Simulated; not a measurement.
# AlH₃+ (doublet): one geometry, many settings at distance Al1–H3 = 1.243 Å

Aim: run AlH₃+ (doublet) at one geometry under a spread of methods and options, and see what each costs and gives.

Computed with an electronic-structure code, Gaussian basis. Level: the settings change from run to run.

39 further runs of the same task are left out: 20 for a known fault of the program, 14 that didn't finish, 5 set aside as unsound or not needed.

## 1. What is computed

The geometry derives from a PBE0/def2-TZVP stationary point (not a proven minimum). One bond is set to the value named and the two fragments are kept rigid.

4 atoms, charge 1, spin multiplicity 2.

Atoms are counted from 1 here; the program's logs count them from 0.

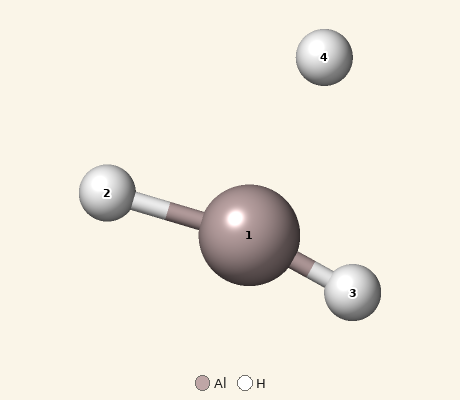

The structure; aluminium light grey, hydrogen white; atoms are numbered from 1 in the order of the file.

Coordinates:

```xyz
4
AlH3
Al    0.00000    0.05830    0.01060
H     0.00000    0.22734   -1.54060
H     0.00000    0.19296    1.24628
H     0.00000   -1.98087    0.01060
```

## 2. NEVPT2(3,2)/def2-SVP

Contents of in.yaml:

```yaml
crystal:
  periodic: [false, false, false]
  atoms:
    - {symbol: Al, position_ang: [0.000000, 0.058298, 0.010599]}
    - {symbol: H, position_ang: [0.000000, 0.227340, -1.540599]}
    - {symbol: H, position_ang: [0.000000, 0.192958, 1.246283]}
    - {symbol: H, position_ang: [0.000000, -1.980874, 0.010599]}
basis:
  gaussian: {orbitals: def2-SVP}
total_charge: 1
magnetization: {spin_polarized: false, initial_magnetization: 1}
correlation: {method: sc_nevpt2, electrons: outside_noble_gas, active_space: {window: {electrons: 3, orbitals: 2}}}
```

Command:

```sh
dft run in.yaml --threads 1 --pin off --events-out ev --progress --plain --max-ram 2393MiB
```

The log of the run:

```text
Functional definition: HF
  name "HF"
  cite "Fock, Z. Phys. 61, 126 (1930) doi:10.1007/BF01340294"
  parent pbe
  exchange = exact_x
  correlation = 0
313 factors; integrals over basis functions are off by at most 1.7e-3 eV
mean field evaluation 1: about -6615.7397 eV, gradient 8.7e0 eV
mean field evaluation 2: about -6615.7419 eV, gradient 8.7e0 eV
mean field evaluation 4: about -6616.6780 eV, gradient 5.8e-1 eV
mean field evaluation 8: about -6616.6803 eV, gradient 6.8e-4 eV
mean field -6616.68033299 eV, -243.1585172905 hartree, gradient 2.9e-6 eV, S^2 0.750000; 0 other end points of the search recorded, 0 dependent functions left out
reference -6616.68033299 eV, -243.1585172905 hartree; 8, 7 occupied and 25, 26 virtual orbitals, 313 factors
state -6616.68033299 eV, -243.1585172905 hartree
state -6616.68033299 eV, -243.1585172905 hartree; corrected -6618.04827274 eV, -243.2087881489 hartree
WARN: 1 active orbitals are nearly empty or full. The corrections depend on them more than the energy does, and are more stable in an active space without them
Total energy: -6618.04827274 eV, -243.2087881489 hartree
```

Run time: 0.27 s. Hardware: 1 thread of Arm Neoverse V1, shared host.

From the report: 2 determinants; active occupations 2.00, 1.00. The report marks this result as in doubt.

## 3. MP2 on ROHF/STO-3G

Edit in.yaml of step 2 so:

```diff
@@ -8,5 +8,6 @@
 basis:
-  gaussian: {orbitals: def2-SVP}
+  gaussian: {orbitals: STO-3G}
 total_charge: 1
 magnetization: {spin_polarized: false, initial_magnetization: 1}
-correlation: {method: sc_nevpt2, electrons: outside_noble_gas, active_space: {window: {electrons: 3, orbitals: 2}}}
+correlation: {method: mp2, electrons: outside_noble_gas}
+output: {forces: true}
```

The command is unchanged.

The log of the run, shortened:

```text
Functional definition: HF
  name "HF"
  cite "Fock, Z. Phys. 61, 126 (1930) doi:10.1007/BF01340294"
  parent pbe
[...]
129 factors; integrals over basis functions are off by at most 1.0e-4 eV
[...]
mean field -6541.96931078 eV, -240.4129378652 hartree, gradient 2.0e-6 eV, S^2 0.750000; 0 other end points of the search recorded, 0 dependent functions left out
[...]
5 core orbitals not correlated: weight in the atoms' cores, before any rotation towards them, 0.999 or more for the frozen orbitals, at most 0.000 for the correlated occupied ones
reference -6541.96931078 eV, -240.4129378652 hartree; 3, 2 occupied and 4, 5 virtual orbitals, 129 factors
second order -0.67048421 eV of doubles, -0.00431718 eV of singles
[...]
Total energy: -6542.64411217 eV, -240.4377363588 hartree
Atom 0 at     0.000000     0.058298     0.010599 Å, force     0.000000    -0.716545   -10.979370 eV/Å
Atom 1 at     0.000000     0.227340    -1.540599 Å, force     0.000000    -0.252078     1.668391 eV/Å
Atom 2 at     0.000000     0.192958     1.246283 Å, force    -0.000000     0.956653     9.328137 eV/Å
Atom 3 at     0.000000    -1.980874     0.010599 Å, force    -0.000000     0.011970    -0.017158 eV/Å
Dipole moment:     0.000000    -0.123221    -0.007581 e Å
```

It took 0.09 s on 1 thread of Arm Neoverse V1, shared host.

## 4. MP2 on UHF/cc-pVDZ

Edit in.yaml of step 3 so:

```diff
@@ -8,6 +8,6 @@
 basis:
-  gaussian: {orbitals: STO-3G}
+  gaussian: {orbitals: cc-pVDZ}
 total_charge: 1
-magnetization: {spin_polarized: false, initial_magnetization: 1}
+magnetization: {spin_polarized: true, initial_magnetization: 1}
 correlation: {method: mp2, electrons: outside_noble_gas}
-output: {forces: true}
+accuracy: high
```

Same command.

The log of the run:

```text
Functional definition: HF
  name "HF"
  cite "Fock, Z. Phys. 61, 126 (1930) doi:10.1007/BF01340294"
  parent pbe
  exchange = exact_x
  correlation = 0
682 factors; integrals over basis functions are off by at most 3.0e-9 eV
mean field evaluation 1: about -6617.9825 eV, gradient 7.3e0 eV
mean field evaluation 2: about -6617.9835 eV, gradient 7.3e0 eV
mean field evaluation 4: about -6618.8534 eV, gradient 6.5e-1 eV
mean field evaluation 8: about -6618.8645 eV, gradient 2.2e-3 eV
mean field -6618.86449354 eV, -243.2387837101 hartree, gradient 3.7e-8 eV, S^2 0.752375; 0 other end points of the search recorded, 0 dependent functions left out
5 core orbitals not correlated: weight in the atoms' cores, before any rotation towards them, 1.000 or more for the frozen orbitals, at most 0.000 for the correlated occupied ones
reference -6618.86449354 eV, -243.2387837101 hartree; 3, 2 occupied and 25, 26 virtual orbitals, 682 factors
second order -1.43423770 eV of doubles, -0.00000000 eV of singles
Total energy: -6620.29873124 eV, -243.2914909736 hartree
```

It took 0.3 s on 1 thread of Arm Neoverse V1, shared host.

From the report: ⟨S²⟩ of the determinant 0.752 (pure doublet: 0.75).

## 5. CASSCF(3,3)/cc-pVDZ

Edit in.yaml of step 4 so:

```diff
@@ -10,4 +10,4 @@
 total_charge: 1
-magnetization: {spin_polarized: true, initial_magnetization: 1}
-correlation: {method: mp2, electrons: outside_noble_gas}
-accuracy: high
+magnetization: {spin_polarized: false, initial_magnetization: 1}
+correlation: {active_space: {window: {electrons: 3, orbitals: 3}, states: [{multiplicity: 2, weights: [1, 1]}, {multiplicity: 4, weights: [1]}]}}
+output: {forces: true}
```

Same command.

The log of the run, shortened:

```text
Functional definition: HF
  name "HF"
  cite "Fock, Z. Phys. 61, 126 (1930) doi:10.1007/BF01340294"
  parent pbe
[...]
600 factors; integrals over basis functions are off by at most 2.3e-7 eV
[...]
mean field -6618.85085426 eV, -243.2382824758 hartree, gradient 2.3e-6 eV, S^2 0.750000; 0 other end points of the search recorded, 0 dependent functions left out
reference -6618.85085426 eV, -243.2382824758 hartree; 8, 7 occupied and 25, 26 virtual orbitals, 600 factors
state -6618.51848132 eV, -243.2260679955 hartree
state -6614.18867938 eV, -243.0669507089 hartree
state -6612.21039386 eV, -242.9942500573 hartree
[...]
WARN: the results are in doubt because the forces break the atoms' symmetry
Total energy: -6614.97251819 eV, -243.0957562539 hartree
Atom 0 at     0.000000     0.058298     0.010599 Å, force     1.311119    -2.864531    -6.701042 eV/Å
Atom 1 at     0.000000     0.227340    -1.540599 Å, force    -0.541532     0.780948    -2.337018 eV/Å
Atom 2 at     0.000000     0.192958     1.246283 Å, force    -0.679804     1.796179     9.123666 eV/Å
Atom 3 at     0.000000    -1.980874     0.010599 Å, force    -0.089784     0.287403    -0.085606 eV/Å
Dipole moment:    -0.199870     0.129166    -0.363767 e Å
In doubt: the forces break the atoms' symmetry
```

Wall time 0.9 s (1 thread of Arm Neoverse V1, shared host).

From the report: 9 determinants; active occupations (of the averaged states) 1.34, 1.25, 0.41. The program marks this result as in doubt; its last lines say why.

## 6. CISDT/6-31G*

Contents of in.yaml:

```yaml
crystal:
  periodic: [false, false, false]
  atoms:
    - {symbol: Al, position_ang: [0.000000, 0.058298, 0.010599]}
    - {symbol: H, position_ang: [0.000000, 0.227340, -1.540599]}
    - {symbol: H, position_ang: [0.000000, 0.192958, 1.246283]}
    - {symbol: H, position_ang: [0.000000, -1.980874, 0.010599]}
basis:
  gaussian: {orbitals: "6-31G*"}
total_charge: 1
magnetization: {spin_polarized: false, initial_magnetization: 1}
correlation: {active_space: {ras: {orbitals: [2, 1, 17], electrons: 5, max_holes: 3, max_particles: 3}, fixed_orbitals: true}}
scf: {lower_state_search: light}
```

The command is unchanged.

The log of the run:

```text
Functional definition: HF
  name "HF"
  cite "Fock, Z. Phys. 61, 126 (1930) doi:10.1007/BF01340294"
  parent pbe
  exchange = exact_x
  correlation = 0
261 factors; integrals over basis functions are off by at most 6.3e-4 eV
mean field evaluation 1: about -6617.4260 eV, gradient 8.5e0 eV
mean field evaluation 2: about -6617.4308 eV, gradient 8.5e0 eV
mean field evaluation 4: about -6618.2948 eV, gradient 5.4e-1 eV
mean field evaluation 8: about -6618.2965 eV, gradient 5.1e-4 eV
mean field -6618.29649721 eV, -243.2179102300 hartree, gradient 1.6e-6 eV, S^2 0.750000; 0 other end points of the search recorded, 0 dependent functions left out
reference -6618.29649721 eV, -243.2179102300 hartree; 8, 7 occupied and 17, 18 virtual orbitals, 261 factors
state -6619.73369479 eV, -243.2707262669 hartree
Total energy: -6619.73369479 eV, -243.2707262669 hartree
```

Wall time 0.42 s (1 thread of Arm Neoverse V1, shared host).

From the report: 18,056 determinants.

## 7. NEVPT4(SD)(1,5)/6-31G

Contents of in.yaml:

```yaml
crystal:
  periodic: [false, false, false]
  atoms:
    - {symbol: Al, position_ang: [0.000000, 0.058298, 0.010599]}
    - {symbol: H, position_ang: [0.000000, 0.227340, -1.540599]}
    - {symbol: H, position_ang: [0.000000, 0.192958, 1.246283]}
    - {symbol: H, position_ang: [0.000000, -1.980874, 0.010599]}
basis:
  gaussian: {orbitals: 6-31G}
total_charge: 1
magnetization: {spin_polarized: false, initial_magnetization: 1}
hamiltonian: {pseudopotentials: {relativity: scalar}}
correlation: {method: fic_nevpt4_sd, electrons: outside_noble_gas, active_space: {window: {electrons: 1, orbitals: 5}}}
```

Same command.

The log of the run:

```text
Functional definition: HF
  name "HF"
  cite "Fock, Z. Phys. 61, 126 (1930) doi:10.1007/BF01340294"
  parent pbe
  exchange = exact_x
  correlation = 0
234 factors; integrals over basis functions are off by at most 1.8e-4 eV
mean field evaluation 1: about -6627.6939 eV, gradient 7.8e0 eV
mean field evaluation 2: about -6627.6956 eV, gradient 7.8e0 eV
mean field evaluation 4: about -6628.5139 eV, gradient 5.2e-1 eV
mean field evaluation 8: about -6628.5155 eV, gradient 3.6e-4 eV
mean field -6628.51551155 eV, -243.5934520803 hartree, gradient 3.1e-6 eV, S^2 0.750000; 0 other end points of the search recorded, 0 dependent functions left out
reference -6628.51551155 eV, -243.5934520803 hartree; 8, 7 occupied and 11, 12 virtual orbitals, 234 factors
state -6628.51551155 eV, -243.5934520803 hartree
state -6628.51551155 eV, -243.5934520803 hartree; corrected -6629.59995706 eV, -243.6333047179 hartree
WARN: 4 active orbitals are nearly empty or full. The corrections depend on them more than the energy does, and are more stable in an active space without them
Total energy: -6629.59995706 eV, -243.6333047179 hartree
Relativity: scalar
```

Run time: 0.48 s. Hardware: 1 thread of Arm Neoverse V1, shared host.

From the report: 4 determinants; active occupations 1.00, 0.00, 0.00, 0.00, 0.00. The report marks this result as in doubt.

## 8. All runs side by side

Where basis and cores are those of an earlier FCI/cc-pVDZ run (-6620.8159 eV), and the state is the same kind, the miss against it is given. † marks a result that the program doubts.

| level | correlated | functions | energy (eV) | from FCI (meV) | time |
| --- | --- | --- | --- | --- | --- |
| NEVPT2(3,2)/def2-SVP † | outside noble gas | 33 | -6618.0483 |  | 0.27 s |
| MP2 on ROHF/STO-3G | outside noble gas | 12 | -6542.6441 |  | 0.09 s |
| MP2 on UHF/cc-pVDZ | outside noble gas | 33 | -6620.2987 | 517.1 | 0.3 s |
| CASSCF(3,3)/cc-pVDZ (mean of several states) † |  | 33 | -6614.9725 |  | 0.9 s |
| CISDT/6-31G* | outside noble gas | 25 | -6619.7337 |  | 0.42 s |
| NEVPT4(SD)(1,5)/6-31G (relativity set) † | outside noble gas | 19 | -6629.6000 |  | 0.48 s |

## 9. Results

| quantity | value |
| --- | --- |
| runs | 6 |
| quickest | MP2 on ROHF/STO-3G, 0.09 s |
| slowest | CASSCF(3,3)/cc-pVDZ (mean of several states) †, 0.9 s |

Total energies in different bases, with other cores or another treatment of relativity can't be set against each other. CASSCF(3,3)/cc-pVDZ (mean of several states) † took 10 times as long as MP2 on ROHF/STO-3G; the jobs differ in more than the method.
